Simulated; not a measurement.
# Run report: Hf16O31F (charge +1), single-point calculation (part 1 of 2)

The run: single-point calculation of Hf16O31F (defect cell, 48 atoms in the cell, total charge +1). Method and program: DFT PBE, scalar-relativistic, plane waves, PAW, spin-polarised.

The structure derives from a Materials Project entry.

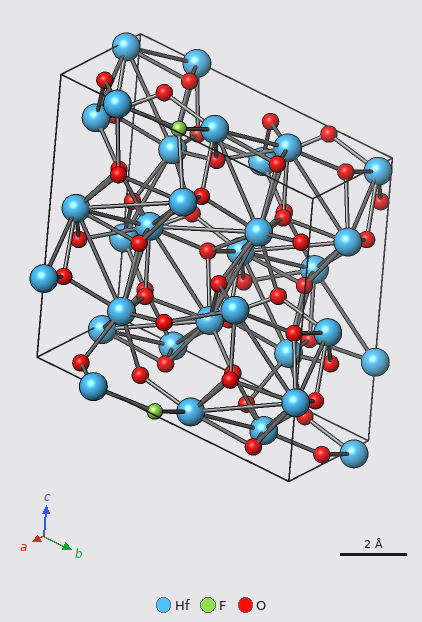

Fig. 1: The structure as given in the input (ball-and-stick view of the cell of the calculation, seen slightly off an axis). An atom can appear more than once, as a periodic image.

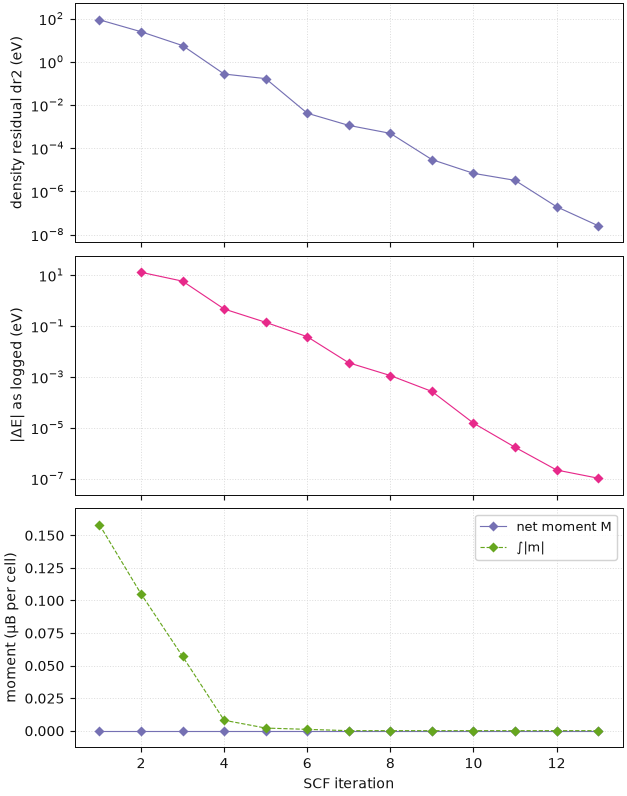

Fig. 2: Convergence of the self-consistent field: density residual dr2, size of the energy change and magnetic moment against the SCF iteration. The residual falls at every step. The net moment stays at 0.0 μB per cell, and ∫|m| falls to zero.

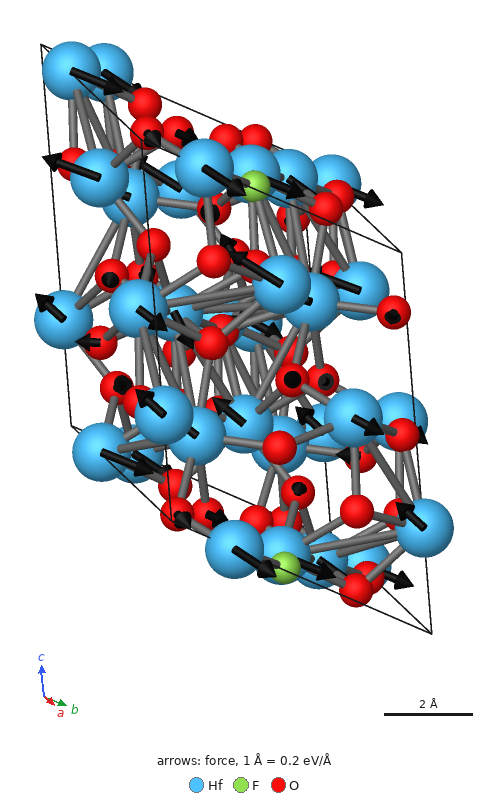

Fig. 3: Forces on the atoms as black arrows (ball-and-stick view of the cell of the calculation, seen slightly off an axis); the smallest are left out. The largest act on Hf3, Hf4, Hf10 (0.30 eV/Å); Hf9 (0.28 eV/Å); Hf7, Hf8, Hf13, Hf14 (0.27 eV/Å); Hf11, Hf15 (0.20 eV/Å), among others. Atoms are counted from 1 in the order of the input and aren't labelled in the picture. The geometry is not a stationary point of this energy.

These pictures come from the run below.

Input:
```yaml
crystal:
  lattice:
    - [-5.080319, 5.164867, 4.890884]
    - [5.080319, -5.164867, 4.890884]
    - [5.080319, 5.164867, -4.890884]
  atoms:
    - { symbol: Hf, position: [0.0039721439, 0.0021695344, 0.2795074429] }
    - { symbol: Hf, position: [0.5043932292, 0.5027533143, 0.279445127] }
    - { symbol: Hf, position: [0.5061743679, 0.0046517111, 0.7780110823] }
    - { symbol: Hf, position: [0.0098301275, 0.5091922184, 0.7735241748], spin: 0.2 }
    - { symbol: Hf, position: [0.748803527, 0.0274906032, 0.5024261526] }
    - { symbol: Hf, position: [0.2455342484, 0.5235606519, 0.4958681283] }
    - { symbol: Hf, position: [0.2484506675, 0.0215784699, 0.9989147098] }
    - { symbol: Hf, position: [0.7311226627, 0.525601888, 0.9986711922], spin: 0.2 }
    - { symbol: Hf, position: [0.7271659564, 0.2282549384, 0.2226586273] }
    - { symbol: Hf, position: [0.2360992034, 0.7361994701, 0.2268699892], spin: 0.2 }
    - { symbol: Hf, position: [0.2230500724, 0.2244011613, 0.7207208327] }
    - { symbol: Hf, position: [0.7236399611, 0.7248065539, 0.7207433304] }
    - { symbol: Hf, position: [0.0272384537, 0.232249282, 0.0015159529], spin: 0.2 }
    - { symbol: Hf, position: [0.5231316915, 0.7495025482, 0.0014676648] }
    - { symbol: Hf, position: [0.5280424369, 0.2495930924, 0.5045646335] }
    - { symbol: Hf, position: [0.0256070903, 0.7464699883, 0.4980310475] }
    - { symbol: F, position: [0.9530887969, 0.4528913259, 0.0002307477], spin: 0.2 }
    - { symbol: O, position: [0.4612081557, 0.9609839535, 0.0002588176] }
    - { symbol: O, position: [0.460952987, 0.4607145027, 0.5001251388] }
    - { symbol: O, position: [0.9606232906, 0.9603954989, 0.500177443] }
    - { symbol: O, position: [0.2923509541, 0.2869144868, 0.0002260055] }
    - { symbol: O, position: [0.7871198143, 0.792056348, 9.43105e-05] }
    - { symbol: O, position: [0.7921533437, 0.2924229121, 0.5012714592] }
    - { symbol: O, position: [0.2916438692, 0.7909155653, 0.4991546422] }
    - { symbol: O, position: [0.7529149791, 0.0038810579, 0.2513488606] }
    - { symbol: O, position: [0.2488555355, 0.500584979, 0.2448356676] }
    - { symbol: O, position: [0.2529652193, 0.0015445478, 0.7490967597] }
    - { symbol: O, position: [0.7561457105, 0.5039692529, 0.7553897999] }
    - { symbol: O, position: [0.498378654, 0.2469790036, 0.2512142036] }
    - { symbol: O, position: [0.9956649272, 0.7425239206, 0.2445988858] }
    - { symbol: O, position: [0.9983845878, 0.2510453989, 0.7557415168] }
    - { symbol: O, position: [0.4962544452, 0.74716887, 0.7491992182] }
    - { symbol: O, position: [0.2816730447, 0.1052021998, 0.4946602402] }
    - { symbol: O, position: [0.7821594229, 0.6057960698, 0.4944778161] }
    - { symbol: O, position: [0.7815724011, 0.1057042628, 0.9946117389] }
    - { symbol: O, position: [0.2773971768, 0.6042606681, 0.995354] }
    - { symbol: O, position: [0.97038878, 0.4645483049, 0.3226584251] }
    - { symbol: O, position: [0.4733724222, 0.9682164894, 0.3264130079] }
    - { symbol: O, position: [0.4655054332, 0.4657970696, 0.8241141795] }
    - { symbol: O, position: [0.9713096733, 0.9612300636, 0.8248930433] }
    - { symbol: O, position: [0.611701831, 0.2870636992, 0.0060631429] }
    - { symbol: O, position: [0.1094561546, 0.782050142, 0.0052685377] }
    - { symbol: O, position: [0.1109484783, 0.2869928623, 0.5055784834] }
    - { symbol: O, position: [0.6115216318, 0.7873822748, 0.5055723905] }
    - { symbol: O, position: [0.1420016815, 0.141284983, 0.1761422881] }
    - { symbol: O, position: [0.6367873386, 0.6463063762, 0.175370976] }
    - { symbol: O, position: [0.6424241211, 0.1477843207, 0.6779456569] }
    - { symbol: O, position: [0.1423477679, 0.6470581531, 0.6741256238] }
magnetization:
  spin_polarized: true
total_charge: 1
basis:
  ecutwfc: 420
  fft_grid_basis: typed
kpoints:
  mp_grid: { grid: [2, 2, 2] }
hamiltonian:
  xc: pbe
  pseudopotentials: { kind: paw }
scf:
  occupations: { method: gaussian, width: 0.05 }
output:
  forces: true
  stress: false
  eigenvalues: true
  bader: true
  write_density: true
  volumetric_format: npy
  populations: true
```

Command:
```bash
dft run input.yaml --threads 4 --pin off --max-ram 10240MiB --backend cpu --events-out ev --progress --plain --runs-dir out
```

What the program printed:
```
Engine: dft, x86_64-unknown-linux-gnu
Pseudopotentials: kind: paw
Pseudopotential: Hf, paw, valence charge 26, recommended cutoff 420 eV (normal), Hf.paw
Pseudopotential: F, paw, valence charge 7, recommended cutoff 420 eV (normal), F.paw
Pseudopotential: O, paw, valence charge 6, recommended cutoff 420 eV (normal), O.paw
Functional definition: PBE
  parameter kappa = 0.804
  parameter beta = 0.06672455060314922
  exchange = pbe_x(kappa = kappa, mu = beta*pi^2/3)
  correlation = pbe_c(beta = beta)
Crystal: 48 atoms, lattice volume = 513.331 Å³
Basis set: ecut = 420 eV, 10089 PW (Γ), exchange–correlation on 120×120×120 points (8 copies of the dense FFT grid, shifted against one another)
Bands: 366, of which v1, the nominal top of the filled ones, is band 304 counted from 1 (303 counted from 0)
Symmetry: 1 space group operations
Space group: P1 (ITA 1), of the structure as read, at distance tolerance 8.0e-5 Å
Magnetic group: BNS 1.1 (UNI 1), of the structure as read, at distance tolerance 8.0e-5 Å
k-points: 8
Non-local potential: Hf, projectors of the file, l = 0: 3, l = 1: 2, l = 2: 2, l = 3: 3
Non-local potential: F, projectors of the file, l = 0: 2, l = 1: 2, l = 2: 1
Non-local potential: O, projectors of the file, l = 0: 2, l = 1: 2, l = 2: 1
PAW form: soft (Blöchl's): semilocal exchange-correlation on the pseudo side does not see the compensation charge
PAW one-centre angular grid: Hf, 590 points (default); XC on 64 Gauss nodes
PAW one-centre angular grid: F, 110 points (default); XC on 64 Gauss nodes
PAW one-centre angular grid: O, 110 points (default); XC on 64 Gauss nodes
Initial density: superposition of atomic densities (chi_scale 0.1, normalization cell, long waves kept (reshape's long-wave potential 0.24 eV rms))
Starting moments: Σ|m| = 1 μB on 5 of 48 sites
Initial wavefunctions: pseudopotential atomic-orbital guess
Functional: x = pbe(κ = 0.804, μ = 0.2195149727645171), c = pbe(β = 0.06672455060314922)
SCF iter   1: F=—  HF=-270060.065690 eV  |F-HF|=—  |Δ(HF+E_count)|=         —  Δρ=6.45e-2 (↑6.45e-2 ↓6.15e-2)  dr2=8.81e1  dr2_m=4.96e-2  M=0.000 μB ∫|m|=0.158 μB  β_m=0.30  ethr=3.10e-3  ⟨swp⟩=5.1  Hψ=17467  notcnv=0  defer=388
Mixer restart at iter 1: flushing history
preconditioner: auto → Resta (q_TF=auto, 2.806 Å⁻¹)  ε∞=5.2  [insulator: Δε(μ)=1.814 eV  Ē_g=19.087 eV  σ=0.050 eV  W_gap=1.00  n_scr=192 (ndim 8)  ℏωp=39.3 eV  f_vac=0.000  D(μ)=0.00/eV (n_scr^D=0)  ε∞_Penn≈5.2]
spin=Collinear: Resta preconditioning applied to the charge; magnetization (m = ρ↑ − ρ↓) channel mixes plain (no charge-response kernel on spin).
SCF iter   2: F=—  HF=-270047.084641 eV  |F-HF|=—  |Δ(HF+E_count)|=    1.30e1  Δρ=3.24e-2 (↑3.24e-2 ↓3.14e-2)  dr2=2.48e1  dr2_m=3.38e-2  M=0.000 μB ∫|m|=0.105 μB  β_m=0.42  ethr=3.10e-3  ⟨swp⟩=4.0  Hψ=11108  notcnv=0  defer=872
SCF iter   3: F=—  HF=-270041.262395 eV  |F-HF|=—  |Δ(HF+E_count)|=    5.82e0  Δρ=1.56e-2 (↑1.53e-2 ↓1.56e-2)  dr2=5.65e0  dr2_m=7.06e-3  M=0.000 μB ∫|m|=0.057 μB  β_m=0.59  ethr=3.10e-3  ⟨swp⟩=2.4  Hψ=8314  notcnv=0  defer=872
SCF iter   4: F=—  HF=-270040.794648 eV  |F-HF|=—  |Δ(HF+E_count)|=   4.68e-1  Δρ=4.27e-3 (↑4.25e-3 ↓4.27e-3)  dr2=2.72e-1  dr2_m=5.95e-5  M=0.000 μB ∫|m|=0.008 μB  β_m=0.80  ethr=9.30e-4  ⟨swp⟩=3.0  Hψ=11834  notcnv=0  defer=872
SCF iter   5: F=—  HF=-270040.934941 eV  |F-HF|=—  |Δ(HF+E_count)|=   1.40e-1  Δρ=3.24e-3 (↑3.24e-3 ↓3.23e-3)  dr2=1.67e-1  dr2_m=3.95e-6  M=0.000 μB ∫|m|=0.002 μB  β_m=0.69  ethr=4.48e-5  ⟨swp⟩=2.0  Hψ=11624  notcnv=0  defer=872
SCF iter   6: F=—  HF=-270040.896880 eV  |F-HF|=—  |Δ(HF+E_count)|=   3.81e-2  Δρ=4.50e-4 (↑4.50e-4 ↓4.49e-4)  dr2=4.18e-3  dr2_m=1.42e-6  M=0.000 μB ∫|m|=0.001 μB  β_m=0.76  ethr=2.75e-5  ⟨swp⟩=2.0  Hψ=9812  notcnv=0  defer=872
SCF iter   7: F=—  HF=-270040.900462 eV  |F-HF|=—  |Δ(HF+E_count)|=   3.58e-3  Δρ=2.40e-4 (↑2.39e-4 ↓2.40e-4)  dr2=1.14e-3  dr2_m=1.74e-7  M=0.000 μB ∫|m|=0.000 μB  β_m=0.87  ethr=6.88e-7  ⟨swp⟩=2.0  Hψ=10692  notcnv=0  defer=872
SCF iter   8: F=—  HF=-270040.901590 eV  |F-HF|=—  |Δ(HF+E_count)|=   1.13e-3  Δρ=1.70e-4 (↑1.69e-4 ↓1.70e-4)  dr2=4.89e-4  dr2_m=2.44e-8  M=0.000 μB ∫|m|=0.000 μB  β_m=0.72  ethr=1.87e-7  ⟨swp⟩=2.0  Hψ=10656  notcnv=0  defer=872
SCF iter   9: F=—  HF=-270040.901323 eV  |F-HF|=—  |Δ(HF+E_count)|=   2.68e-4  Δρ=3.98e-5 (↑3.97e-5 ↓3.98e-5)  dr2=2.98e-5  dr2_m=1.29e-8  M=0.000 μB ∫|m|=0.000 μB  β_m=0.81  ethr=8.04e-8  ⟨swp⟩=2.0  Hψ=10720  notcnv=0  defer=872
SCF iter  10: F=—  HF=-270040.901307 eV  |F-HF|=—  |Δ(HF+E_count)|=   1.52e-5  Δρ=1.80e-5 (↑1.80e-5 ↓1.79e-5)  dr2=6.89e-6  dr2_m=6.23e-10  M=0.000 μB ∫|m|=0.000 μB  β_m=0.85  ethr=4.91e-9  ⟨swp⟩=2.0  Hψ=10720  notcnv=0  defer=872
SCF iter  11: F=—  HF=-270040.901309 eV  |F-HF|=—  |Δ(HF+E_count)|=   1.71e-6  Δρ=1.42e-5 (↑1.42e-5 ↓1.42e-5)  dr2=3.26e-6  dr2_m=7.96e-11  M=0.000 μB ∫|m|=0.000 μB  β_m=0.74  ethr=1.13e-9  ⟨swp⟩=2.0  Hψ=10604  notcnv=0  defer=872
SCF iter  12: F=—  HF=-270040.901309 eV  |F-HF|=—  |Δ(HF+E_count)|=   2.18e-7  Δρ=3.04e-6 (↑3.03e-6 ↓3.04e-6)  dr2=1.96e-7  dr2_m=5.09e-11  M=0.000 μB ∫|m|=0.000 μB  β_m=0.85  ethr=5.36e-10  ⟨swp⟩=2.0  Hψ=10168  notcnv=0  defer=872
SCF iter  13: F=-270040.901309 eV  HF=-270040.901309 eV  |F-HF|=4.02e-8  |Δ(HF+E_count)|=   1.04e-7  Δρ=1.17e-6 (↑1.17e-6 ↓1.16e-6)  dr2=2.59e-8  dr2_m=1.74e-12  M=0.000 μB ∫|m|=0.000 μB  ethr=1.64e-11  ⟨swp⟩=9.6  Hψ=28286  notcnv=0
SCF 1 converged in 13 iterations: F = -270040.901309 eV  dr2 = 2.59e-8
  greatest PAW one-centre occupation: 0.999 electrons in one spin orbital (limit 2), on the Hf atom at site 0 (counted from 0), in its partial waves of l = 0
WARN: the starting moments were not kept: the SCF closed with an absolute magnetisation of 1.4e-6 μB, where they sum to 1 μB in size (5 sites). That is at most 0.1 of that sum. Measured as dr2_m measures the in/out step, that magnetisation stands 1.8e-13 eV from none, at or under the dr2_threshold of 1.0e-7 eV: it is no larger than a step whose dr2_m would equal this threshold. The system may hold no moment; this SCF shows only that its start led to no more than that. To try another start: raise the starting moments (crystal.atoms[].spin, magnetization.per_species, magnetization.initial_magnetization, or on a non-collinear deck that types none of these the spinor_matrix: blocks that start its atoms; where the total moment is fixed, keep their sum and leave initial_magnetization as it is; typed ones take the place of any that the run laid by itself, positive ones on a crystal's lanthanoids without a Hubbard term where scf.initial_density.shell_occupations: [] is typed) or, if the notice of its spin-set hold's release reads "site moments contracting" or "site moments show no strong build", lengthen the hold (scf.mixing.spin_hold: { on: { confirm: 4 } }). Each may lead to a state that holds a moment. A second SCF, from the converged charge density, with the starting moments and any scf.initial_density.shell_occupations laid on it anew, would have followed, and was not run: the deck does not ask for one (magnetization.retry_lost_moments is false, the default). To let it run, set magnetization.retry_lost_moments: true and run the deck again, where that key's refused combinations let it; where memory then withholds it, that run's warning says so.
SCF converged after 13 iterations
Magnetization: 0.0000 μB (304.0000 up, 304.0000 down)
Absolute magnetization: 0.0000 μB (∫|ρ↑−ρ↓|, with the PAW one-centre terms)
Spin contamination: 0.0000 ħ² per cell (⟨S²⟩ above its minimum at these occupations)
Per-site moments (μB) at R_I (Å): [(1.6627770306223903e-9, 0.8275192332292981), (1.7388879820082683e-9, 0.8282506813755524), (7.951077790875785e-10, 0.8222466617730163), (1.1410642943830144e-8, 0.8032506663592482), (6.557527653462722e-10, 0.8270536500348795), (8.154601293695204e-10, 0.8273078489233404), (1.0536517139465171e-9, 0.8329109724446947), (1.1995070533879737e-8, 0.819005230358916), (8.58935567298703e-10, 0.8223084784454192), (1.0535775110722073e-8, 0.8033380605018196), (8.259724850532989e-10, 0.8274521705687881), (1.5843100017970454e-9, 0.8282025080927445), (1.1093865971306071e-8, 0.818881436235399), (5.333959209549597e-10, 0.8328200006344982), (1.3326831234279097e-9, 0.8273130020397544), (7.947339352175832e-10, 0.8270770440009687), (1.159530972727091e-7, 0.9297531825807872), (2.0441054656252094e-9, 0.8717937138240434), (6.336150029894071e-9, 0.884033032534861), (3.461756543098437e-9, 0.8844770736578594), (-1.1172772940883186e-8, 0.8865891621848342), (-1.5384519806060753e-8, 0.886932450434683), (-1.2925320134831478e-8, 0.876992121686515), (-1.3937169878953962e-8, 0.8769488531288726), (8.69099567563337e-10, 0.8823297023661586), (-2.8482771864874165e-8, 0.885960250785528), (1.111562085296947e-9, 0.8824424715236039), (-3.3860960864650956e-8, 0.8857251815746447), (2.982520279994045e-9, 0.8821258289029096), (-2.795299749461789e-8, 0.8819094624141887), (-2.8951602909172637e-8, 0.8818989031529281), (-1.6708318665511246e-10, 0.882080410141007), (2.3430928702521655e-10, 0.8273130020397544), (-4.709622955061336e-10, 0.8270770440009687), (-2.086219646172371e-8, 0.818881436235399), (-2.5820176463696675e-8, 0.8328200006344982), (-4.293797702724809e-9, 0.8223084784454192), (-2.175159028868165e-8, 0.8033380605018196), (-1.299207271489448e-8, 0.8274521705687881), (-1.2215451882783087e-8, 0.8282025080927445), (-1.82241110279901e-8, 0.819005230358916), (-2.748414847894044e-8, 0.8329109724446947), (6.644509419878842e-10, 0.8273078489233404), (-1.223210053261595e-10, 0.8270536500348795), (-1.4429609624871748e-8, 0.8275192332292981), (-1.3053092084878704e-8, 0.8282506813755524), (4.214726328789404e-11, 0.8222466617730163), (-2.079038254016465e-8, 0.8032506663592482)]
Free energy (F): -270040.901309 eV
Harris-Foulkes:  -270040.901309 eV  (|F-HF|=4.02e-8)
Internal energy: -270040.901309 eV  (E = F + TS)
E sigma→0 (E₀):  -270040.901309 eV
Fermi energy:    17.806976 eV
--- Per-component energies (eV) ---
  E_band       = 986.949058
  E_kinetic    = 12398.055729
  E_local      = -91607.257254  (includes V_loc(G=0)·N_el)
  E_nonlocal   = -18324.845068
  E_hartree    = 42091.737799
  E_xc         = -7170.228673
  E_vxc        = -7285.454156  (∫ρ·V_xc dr)
  E_paw        = -115939.143535  (= ΣΔE_a)
  E_vpaw       = 21622.905026  (= ΣTr[D̂ρ^β])
  E_aug_tail   = 0.079307  (compensation charges beyond the density's cutoff)
  E_ewald      = -91489.299614
  E_smearing   = -0.000000  (= −TS)
  E_closure    = -0.000000  (closes the sum)
  E_deformation_potential = 25.160110  (in the stress; not in F)
  Σ components = -270040.901309   (vs F -270040.901309, Δ=0.00e0)
```

Run time: the run behind this (48 atoms in its input) took 1.9 min (wall time) on 4 threads of AMD EPYC 9R45 (Zen 5), with a peak memory of 4.8 GiB. The host was shared, and the program was a development build.
